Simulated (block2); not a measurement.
**COF2 (carbonyl fluoride) at DMRG/ANO-RCC-MB**

Aim: the vertical singlet–triplet gap of COF2 (carbonyl fluoride) at DMRG/ANO-RCC-MB, from 2 runs. 

The results are computed with block2 0.5.4.

3 further runs of the same task are left out: 3 that didn't finish.

## 1. The system as given

COF2 has 4 atoms, charge 0, and is taken as a singlet. As SMILES, `O=C(F)F`. The coordinates come from a PBE0-D4/def2-TZVP relaxation.

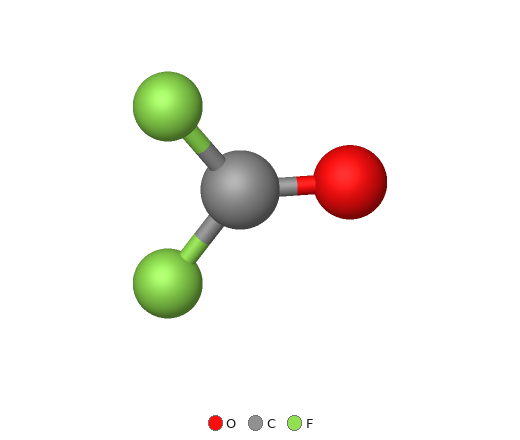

The structure, seen from a chosen angle (oxygen red, carbon grey, fluorine green).

## 2. The energy at DMRG/ANO-RCC-MB

Input file make_fcidump.py:

```python
import numpy as np
from pyscf import ao2mo, cc, dft, gto, lo, mcscf, mp, scf
from pyscf.tools import fcidump

mol = gto.M(atom="""
O     -1.242660    -0.157400     0.153910
C     -0.091830    -0.011630     0.011370
F      0.845490    -0.826670     0.424670
F      0.488990     0.995700    -0.589960
""", basis="ano-rcc-mb", charge=0, verbose=4)
print("basis functions         : %d" % (mol.nao))
mf = scf.RHF(mol)
mf.conv_tol = 1e-10
mf.max_cycle = 200
mf.kernel()
if not mf.converged:
    mf = mf.newton().run(mf.mo_coeff, mf.mo_occ)
print("E(SCF)                  : %.10f" % (mf.e_tot))
# MP2, CCSD and CCSD(T) with the same frozen core
ref = mf
pt = mp.MP2(ref, frozen=4).run()
mycc = cc.CCSD(ref, frozen=4)
mycc.max_cycle = 150
mycc.kernel()
print(f"E(MP2)                  : {pt.e_tot:.10f}")
if mycc.converged:
    print(f"E(CCSD)                 : {mycc.e_tot:.10f}")
    print(f"E(CCSD(T))              : {mycc.e_tot + mycc.ccsd_t():.10f}")
    print(f"T1                      : {mycc.get_t1_diagnostic():.4f}")
# a few density functionals on the same geometry and basis
ks = dft.RKS(mol, xc="tpss").set(conv_tol=1e-9, verbose=3).run()
if ks.converged:
    print(f"E(TPSS)                 : {ks.e_tot:.8f}")
ks = dft.RKS(mol, xc="hse06").set(conv_tol=1e-9, verbose=3).run()
if ks.converged:
    print("E(HSE06)                : %.8f" % (ks.e_tot))
ks = dft.RKS(mol, xc="pbe").set(conv_tol=1e-9, verbose=3).run()
if ks.converged:
    print("E(PBE)                  : %.8f" % (ks.e_tot))
ks = dft.RKS(mol, xc="r2scan").set(conv_tol=1e-9, verbose=3).run()
if ks.converged:
    print(f"E(r2SCAN)               : {ks.e_tot:.8f}")
ks = dft.RKS(mol, xc="pbe0").set(conv_tol=1e-9, verbose=3).run()
if ks.converged:
    print("E(PBE0)                 : %.8f" % (ks.e_tot))
# split localisation
mo = mf.mo_coeff.copy()
for a, b in ((4, 16), (16, 20)):
    if b - a > 1:
        mo[:, a:b] = lo.Boys(mol, mo[:, a:b]).kernel()
mf.mo_coeff = mo
# FCIDUMP for the DMRG program
cas = mcscf.CASCI(mf, 16, 24)
h1, ecore = cas.get_h1eff()
fcidump.from_integrals("FCIDUMP", h1, cas.get_h2eff(), 16, 24, nuc=ecore, ms=0)
```

Input file input.conf:

```
sym c1
orbitals FCIDUMP
nelec 24
spin 0
irrep 1
occ 2 2 2 2 2 2 2 2 2 2 2 2 0 0 0 0
cbias 0.3
schedule
0 100 1E-09 1E-04
3 200 1E-09 1E-05
7 200 1E-10 0.0
end
maxiter 13
sweep_tol 1E-06
fiedler
mem 2g
num_thrds 1
prefix ./tmp
outputlevel 1
onepdm
```

Started as:

```console
python make_fcidump.py && block2main input.conf
```

Output:

```text
$ python make_fcidump.py

[INPUT] verbose = 4
[INPUT] num. atoms = 4
[INPUT] num. electrons = 32
[INPUT] charge = 0
[INPUT] spin (= nelec alpha-beta = 2S) = 0
[INPUT] symmetry False subgroup None
[INPUT] Mole.unit = angstrom
[INPUT] Symbol           X                Y                Z      unit          X                Y                Z       unit  Magmom
[INPUT]  1 O     -1.242660000000  -0.157400000000   0.153910000000 AA   -2.348287065952  -0.297442892007   0.290847747832 Bohr   0.0
[INPUT]  2 C     -0.091830000000  -0.011630000000   0.011370000000 AA   -0.173533550019  -0.021977514829   0.021486186036 Bohr   0.0
[INPUT]  3 F      0.845490000000  -0.826670000000   0.424670000000 AA    1.597744541059  -1.562179895394   0.802509993319 Bohr   0.0
[INPUT]  4 F      0.488990000000   0.995700000000  -0.589960000000 AA    0.924057177651   1.881600302229  -1.114862824448 Bohr   0.0

nuclear repulsion = 120.136422997528
number of shells = 8
number of NR pGTOs = 164
number of NR cGTOs = 20
basis = ano-rcc-mb
ecp = {}
CPU time:         0.73
basis functions         : 20

******** <class 'pyscf.scf.hf.RHF'> ********
method = RHF
initial guess = minao
damping factor = 0
level_shift factor = 0
DIIS = <class 'pyscf.scf.diis.CDIIS'>
diis_start_cycle = 1
diis_space = 8
diis_damp = 0
SCF conv_tol = 1e-10
SCF conv_tol_grad = None
SCF max_cycles = 200
direct_scf = True
direct_scf_tol = 1e-13
chkfile to save SCF result = tmp1_5dwhxd
max_memory 1800 MB (current use 120 MB)
Set gradient conv threshold to 1e-05
Initial guess from minao.
init E= -312.469076091437
  HOMO = -0.473059737215484  LUMO = 0.141381745235532  gap/eV = 16.71980
cycle= 1 E= -311.096495021134  delta_E= 1.37  |g|= 0.763  |ddm|=    3
  HOMO = -0.532342562415074  LUMO = -0.0117643633116334  gap/eV = 14.16565
cycle= 2 E= -311.260797385249  delta_E= -0.164  |g|= 0.398  |ddm|= 1.46
  HOMO = -0.635663595099992  LUMO = 0.0347212692660608  gap/eV = 18.24210
cycle= 3 E= -311.301597265836  delta_E= -0.0408  |g|= 0.0574  |ddm|= 0.523
  HOMO = -0.61562982295091  LUMO = 0.062237713045754  gap/eV = 18.44572
cycle= 4 E= -311.303667299642  delta_E= -0.00207  |g|= 0.0279  |ddm|= 0.12
  HOMO = -0.624356640603951  LUMO = 0.0656468683644856  gap/eV = 18.77595
cycle= 5 E= -311.30431919166  delta_E= -0.000652  |g|= 0.00852  |ddm|= 0.093
  HOMO = -0.626472710280499  LUMO = 0.065120799474598  gap/eV = 18.81922
cycle= 6 E= -311.304382369224  delta_E= -6.32e-05  |g|= 0.00115  |ddm|= 0.0355
  HOMO = -0.627238225167323  LUMO = 0.0655172211941319  gap/eV = 18.85084
cycle= 7 E= -311.304383363731  delta_E= -9.95e-07  |g|= 0.000265  |ddm|= 0.00437
  HOMO = -0.62719255018549  LUMO = 0.0654524524463007  gap/eV = 18.84783
cycle= 8 E= -311.304383405733  delta_E= -4.2e-08  |g|= 2.92e-05  |ddm|= 0.00073
  HOMO = -0.627184906228797  LUMO = 0.0654494158423359  gap/eV = 18.84754
cycle= 9 E= -311.304383406295  delta_E= -5.63e-10  |g|= 3.82e-06  |ddm|= 8.08e-05
  HOMO = -0.627185926453967  LUMO = 0.0654488759631312  gap/eV = 18.84755
cycle= 10 E= -311.304383406306  delta_E= -1.04e-11  |g|= 7.86e-07  |ddm|= 1.15e-05
  HOMO = -0.627185792420706  LUMO = 0.0654489508135121  gap/eV = 18.84755
Extra cycle  E= -311.304383406306  delta_E= -5.12e-13  |g|= 3.4e-07  |ddm|= 1.69e-06
converged SCF energy = -311.304383406306
E(SCF)                  : -311.3043834063

******** <class 'pyscf.mp.mp2.RMP2'> ********
nocc = 12, nmo = 16
frozen orbitals 4
max_memory 1800 MB (current use 127 MB)
E(RMP2) = -311.438587276911  E_corr = -0.134203870604578
E(SCS-RMP2) = -311.439419135934  E_corr = -0.135035729627408
E_corr(same-spin) = -0.0300102866516376
E_corr(oppo-spin) = -0.104193583952941

******** <class 'pyscf.cc.ccsd.CCSD'> ********
CC2 = 0
CCSD nocc = 12, nmo = 16
frozen orbitals 4
max_cycle = 150
direct = 0
conv_tol = 1e-07
conv_tol_normt = 1e-05
diis_space = 6
diis_start_cycle = 0
diis_start_energy_diff = 1e+09
max_memory 1800 MB (current use 127 MB)
Init t2, MP2 energy = -311.438587274448  E_corr(MP2) -0.13420386814201
Init E_corr(CCSD) = -0.13420386814206
cycle = 1  E_corr(CCSD) = -0.142951464437535  dE = -0.0087475963  norm(t1,t2) = 0.0581566
cycle = 2  E_corr(CCSD) = -0.150691291266189  dE = -0.00773982683  norm(t1,t2) = 0.0185443
cycle = 3  E_corr(CCSD) = -0.151780532779277  dE = -0.00108924151  norm(t1,t2) = 0.00790276
cycle = 4  E_corr(CCSD) = -0.153009023470585  dE = -0.00122849069  norm(t1,t2) = 0.0030103
cycle = 5  E_corr(CCSD) = -0.152983501428504  dE = 2.55220421e-05  norm(t1,t2) = 0.000483228
cycle = 6  E_corr(CCSD) = -0.152970076113959  dE = 1.34253145e-05  norm(t1,t2) = 0.000124851
cycle = 7  E_corr(CCSD) = -0.152970250404977  dE = -1.74291018e-07  norm(t1,t2) = 4.4519e-05
cycle = 8  E_corr(CCSD) = -0.152969734156114  dE = 5.16248863e-07  norm(t1,t2) = 1.48457e-05
cycle = 9  E_corr(CCSD) = -0.152969635918612  dE = 9.82375021e-08  norm(t1,t2) = 5.32542e-06
CCSD converged
E(CCSD) = -311.457353042225  E_corr = -0.1529696359186118
E(MP2)                  : -311.4385872769
E(CCSD)                 : -311.4573530422
CCSD(T) correction = -0.00736817942155847
E(CCSD(T))              : -311.4647212216
T1                      : 0.0127
radial grids:
    Treutler-Ahlrichs [JCP 102, 346 (1995); DOI:10.1063/1.469408] (M4) radial grids

becke partition: Becke, JCP 88, 2547 (1988); DOI:10.1063/1.454033
pruning grids: <function nwchem_prune at 0xe09ab03e8180>
grids dens level: 3
symmetrized grids: False
atomic radii adjust function: <function treutler_atomic_radii_adjust at 0xe09ab03e8680>
tot grids = 56728
converged SCF energy = -312.801512585294
E(TPSS)                 : -312.80151259
radial grids:
    Treutler-Ahlrichs [JCP 102, 346 (1995); DOI:10.1063/1.469408] (M4) radial grids

becke partition: Becke, JCP 88, 2547 (1988); DOI:10.1063/1.454033
pruning grids: <function nwchem_prune at 0xe09ab03e8180>
grids dens level: 3
symmetrized grids: False
atomic radii adjust function: <function treutler_atomic_radii_adjust at 0xe09ab03e8680>
tot grids = 56728
converged SCF energy = -312.478547798304
E(HSE06)                : -312.47854780
radial grids:
    Treutler-Ahlrichs [JCP 102, 346 (1995); DOI:10.1063/1.469408] (M4) radial grids

becke partition: Becke, JCP 88, 2547 (1988); DOI:10.1063/1.454033
pruning grids: <function nwchem_prune at 0xe09ab03e8180>
grids dens level: 3
symmetrized grids: False
atomic radii adjust function: <function treutler_atomic_radii_adjust at 0xe09ab03e8680>
tot grids = 56728
converged SCF energy = -312.473289463269
E(PBE)                  : -312.47328946
radial grids:
    Treutler-Ahlrichs [JCP 102, 346 (1995); DOI:10.1063/1.469408] (M4) radial grids

becke partition: Becke, JCP 88, 2547 (1988); DOI:10.1063/1.454033
pruning grids: <function nwchem_prune at 0xe09ab03e8180>
grids dens level: 3
symmetrized grids: False
atomic radii adjust function: <function treutler_atomic_radii_adjust at 0xe09ab03e8680>
tot grids = 56728
converged SCF energy = -312.631655980197
E(r2SCAN)               : -312.63165598
radial grids:
    Treutler-Ahlrichs [JCP 102, 346 (1995); DOI:10.1063/1.469408] (M4) radial grids

becke partition: Becke, JCP 88, 2547 (1988); DOI:10.1063/1.454033
pruning grids: <function nwchem_prune at 0xe09ab03e8180>
grids dens level: 3
symmetrized grids: False
atomic radii adjust function: <function treutler_atomic_radii_adjust at 0xe09ab03e8680>
tot grids = 56728
converged SCF energy = -312.449908957469
E(PBE0)                 : -312.44990896

******** <class 'pyscf.lo.boys.Boys'> ********
conv_tol = 1e-06
conv_tol_grad = None
max_cycle = 100
max_stepsize = 0.05
max_iters = 20
kf_interval = 5
kf_trust_region = 5
ah_start_tol = 1000000000.0
ah_start_cycle = 1
ah_level_shift = 0
ah_conv_tol = 1e-12
ah_lindep = 1e-14
ah_max_cycle = 40
ah_trust_region = 3
init_guess = atomic
algorithm = ciah
Set conv_tol_grad to 0.000316228
Init f(x)= 25.242193842373  |g|= 4.67348
macro= 1  f(x)= 23.043529384584  delta_f= -2.19866  |g|= 3.13614  3 KF 20 Hx
macro= 2  f(x)= 21.769066149689  delta_f= -1.27446  |g|= 2.84851  3 KF 20 Hx
macro= 3  f(x)= 21.109820661736  delta_f= -0.659245  |g|= 1.96042  3 KF 20 Hx
macro= 4  f(x)= 20.696769188328  delta_f= -0.413051  |g|= 1.02759  4 KF 20 Hx
macro= 5  f(x)= 20.486923385934  delta_f= -0.209846  |g|= 0.253598  3 KF 10 Hx
macro= 6  f(x)= 20.483460944652  delta_f= -0.00346244  |g|= 0.0676682  3 KF 13 Hx
macro= 7  f(x)= 20.47582735995  delta_f= -0.00763358  |g|= 0.0185061  4 KF 11 Hx
macro= 8  f(x)= 20.475608183939  delta_f= -0.000219176  |g|= 0.0118613  3 KF 10 Hx
macro= 9  f(x)= 20.475598620157  delta_f= -9.56378e-06  |g|= 0.000154871  3 KF 14 Hx
macro= 10  f(x)= 20.47559857794  delta_f= -4.22168e-08  |g|= 0.000239584  1 KF 6 Hx
macro X = 10  f(x)= 20.47559857794  |g|= 0.000239584  20 intor 30 KF 144 Hx

******** <class 'pyscf.lo.boys.Boys'> ********
conv_tol = 1e-06
conv_tol_grad = None
max_cycle = 100
max_stepsize = 0.05
max_iters = 20
kf_interval = 5
kf_trust_region = 5
ah_start_tol = 1000000000.0
ah_start_cycle = 1
ah_level_shift = 0
ah_conv_tol = 1e-12
ah_lindep = 1e-14
ah_max_cycle = 40
ah_trust_region = 3
init_guess = atomic
algorithm = ciah
Set conv_tol_grad to 0.000316228
Init f(x)= 18.00157119799  |g|= 0.704219
macro= 1  f(x)= 17.781485124064  delta_f= -0.220086  |g|= 0.704219  1 KF 4 Hx
macro= 2  f(x)= 16.828733687271  delta_f= -0.952751  |g|= 2.31771  1 KF 6 Hx
macro= 3  f(x)= 15.737387373397  delta_f= -1.09135  |g|= 1.5601  2 KF 6 Hx
macro= 4  f(x)= 15.49930389214  delta_f= -0.238083  |g|= 1.5601  1 KF 6 Hx
macro= 5  f(x)= 15.2023650989  delta_f= -0.296939  |g|= 0.976923  1 KF 6 Hx
macro= 6  f(x)= 14.378999767068  delta_f= -0.823365  |g|= 2.06308  1 KF 6 Hx
macro= 7  f(x)= 13.95069021785  delta_f= -0.42831  |g|= 2.65965  1 KF 6 Hx
macro= 8  f(x)= 13.93450222943  delta_f= -0.016188  |g|= 0.552635  1 KF 6 Hx
macro= 9  f(x)= 13.930719812612  delta_f= -0.00378242  |g|= 0.0077217  2 KF 6 Hx
macro= 10  f(x)= 13.930704167416  delta_f= -1.56452e-05  |g|= 0.00203445  2 KF 5 Hx
macro= 11  f(x)= 13.93070416688  delta_f= -5.3581e-10  |g|= 0.00014003  1 KF 2 Hx
macro X = 11  f(x)= 13.93070416688  |g|= 0.00014003  22 intor 14 KF 59 Hx

$ block2main input.conf

********************************** INPUT START **********************************
sym                                                             c1
orbitals                                                   FCIDUMP
nelec                                                           24
spin                                                             0
irrep                                                            1
occ                                2 2 2 2 2 2 2 2 2 2 2 2 0 0 0 0
cbias                                                          0.3
maxiter                                                         13
sweep_tol                                                    1E-06
fiedler
mem                                                             2g
num_thrds                                                        1
prefix                                                       ./tmp
outputlevel                                                      1
onepdm
schedule                  Sweep   0-   2 : Mmps =   100 Noise =    0.0001 DavTol =     1e-09
                          Sweep   3-   6 : Mmps =   200 Noise =     1e-05 DavTol =     1e-09
                          Sweep   7-  12 : Mmps =   200 Noise =         0 DavTol =     1e-10
********************************** INPUT END   **********************************

SPIN ADAPTED - REAL DOMAIN - DOUBLE PREC
qc mpo type =  QCTypes.Conventional
 UseMainStack = 0 MinDiskUsage = 1 MinMemUsage = 0 IBuf = 0 OBuf = 0
 FPCompression: prec = 1.00e-16 chunk = 1024
 IMain = 0 B / 134 MB DMain = 0 B / 687 MB ISeco = 0 B / 57.2 MB DSeco = 0 B / 1.01 GB
 OpenMP = 1 TBB = 0 BLIS = 0 MKL = NONE  SeqType = Tasked AlignType = None MKLIntLen = 4
 THREADING = 2 layers : Global | Operator BatchedGEMM
 NUMBER : Global = 1 Operator = 1 Quanta = 0 MKL = 1
 COMPLEX = 1 SINGLE-PREC = 1 KSYMM = 0
using fiedler reorder =  [ 6  3  5  1 13  8 12 15 10  2 11 14  0  7  9  4]
read integral finished 0.020222372841089964
integral sym error =            0
MinMPOMemUsage =  False
MPS =  CCRRRRRRRRRRRRRR 0 2 < N=24 S=0 PG=0 >
GS INIT MPS BOND DIMS =       1     3    10    35   105   107   107   107   111   104   105    99   105    35    10     3     1
pre-mpo memory usage =  155 MB
build mpo start ...
build mpo finished ... Tread = 0.000 Twrite = 0.000 T = 0.027
simpl mpo start ...
simpl mpo finished ... Tread = 0.000 Twrite = 0.000 T = 0.090
GS MPO BOND DIMS =      21    28    39    54    73    96   123   154   123    96    73    54    39    28    21     1
build 1pdm mpo 0.17620050301775336
build identity mpo 0.17792126606218517
memory usage =  185 MB
para mpo finished 0.17873467202298343
env init finished 0.5979213849641383

Sweep =    0 | Direction =  forward | Bond dimension =  100 | Noise =  1.00e-04 | Dav threshold =  1.00e-09
Time elapsed =      8.545 | E =    -311.4320607467 | DW = 1.43551e-06

Sweep =    1 | Direction = backward | Bond dimension =  100 | Noise =  1.00e-04 | Dav threshold =  1.00e-09
Time elapsed =     12.588 | E =    -311.4645697645 | DE = -3.25e-02 | DW = 2.04806e-05

Sweep =    2 | Direction =  forward | Bond dimension =  100 | Noise =  1.00e-04 | Dav threshold =  1.00e-09
Time elapsed =     16.281 | E =    -311.4654924721 | DE = -9.23e-04 | DW = 4.54835e-05

Sweep =    3 | Direction = backward | Bond dimension =  200 | Noise =  1.00e-05 | Dav threshold =  1.00e-09
Time elapsed =     25.138 | E =    -311.4658685949 | DE = -3.76e-04 | DW = 2.26396e-06

Sweep =    4 | Direction =  forward | Bond dimension =  200 | Noise =  1.00e-05 | Dav threshold =  1.00e-09
Time elapsed =     39.062 | E =    -311.4659032404 | DE = -3.46e-05 | DW = 6.39461e-06

Sweep =    5 | Direction = backward | Bond dimension =  200 | Noise =  1.00e-05 | Dav threshold =  1.00e-09
Time elapsed =     52.381 | E =    -311.4659237442 | DE = -2.05e-05 | DW = 5.95625e-06

Sweep =    6 | Direction =  forward | Bond dimension =  200 | Noise =  1.00e-05 | Dav threshold =  1.00e-09
Time elapsed =     65.520 | E =    -311.4659243369 | DE = -5.93e-07 | DW = 6.64264e-06

Sweep =    7 | Direction = backward | Bond dimension =  200 | Noise =  0.00e+00 | Dav threshold =  1.00e-10
Time elapsed =     80.048 | E =    -311.4659246851 | DE = -3.48e-07 | DW = 5.86634e-06

Final canonical form =  CRRRRRRRRRRRRRRR 0
DMRG Energy = -311.465924685069353
npdm string = ['(C+D)0']

Build NPDM MPO | Nsites =    16 | Nmaxops =  2 | SymbolFree = T | Cutoff = 0.00e+00
 Site =     0 /    16 .. L =        4 R =        1 M =            0 Tmid = 0.000 T = 0.000
 Site =     1 /    16 .. L =        4 R =       31 M =           31 Tmid = 0.000 T = 0.000
 Site =     2 /    16 .. L =        4 R =       29 M =           29 Tmid = 0.000 T = 0.000
 Site =     3 /    16 .. L =        4 R =       27 M =           27 Tmid = 0.000 T = 0.000
 Site =     4 /    16 .. L =        4 R =       25 M =           25 Tmid = 0.000 T = 0.000
 Site =     5 /    16 .. L =        4 R =       23 M =           23 Tmid = 0.000 T = 0.000
 Site =     6 /    16 .. L =        4 R =       21 M =           21 Tmid = 0.000 T = 0.000
 Site =     7 /    16 .. L =        4 R =       19 M =           19 Tmid = 0.000 T = 0.000
 Site =     8 /    16 .. L =        4 R =       17 M =           17 Tmid = 0.000 T = 0.000
 Site =     9 /    16 .. L =        4 R =       15 M =           15 Tmid = 0.000 T = 0.000
 Site =    10 /    16 .. L =        4 R =       13 M =           13 Tmid = 0.000 T = 0.000
 Site =    11 /    16 .. L =        4 R =       11 M =           11 Tmid = 0.000 T = 0.000
 Site =    12 /    16 .. L =        4 R =        9 M =            9 Tmid = 0.000 T = 0.000
 Site =    13 /    16 .. L =        4 R =        7 M =            7 Tmid = 0.000 T = 0.000
 Site =    14 /    16 .. L =        4 R =        5 M =            5 Tmid = 0.000 T = 0.000
 Site =    15 /    16 .. L =        1 R =        4 M =            4 Tmid = 0.000 T = 0.000
Ttotal =      0.000

Expectation | Direction =  forward | BRA bond dimension =  200 | KET bond dimension =  200
Time elapsed =      0.228
NPDM Sorting | Nsites =    16 | Nmaxops =  2 | DotSite = 2 | SymbolFree = T | Compressed = T | LowMem = F | Mem = 2.00 KB
Ttotal =      0.000

DMRG OCC =   1.976 1.976 1.958 1.992 1.997 1.992 1.997 1.992 1.987 1.992 1.958 1.987 0.091 0.040 0.040 0.023
```

Wall time 1.7 min (1 thread of Arm Neoverse V1, shared host); peak memory 0.31 GiB.

(Part 1 of 2 ends here.)
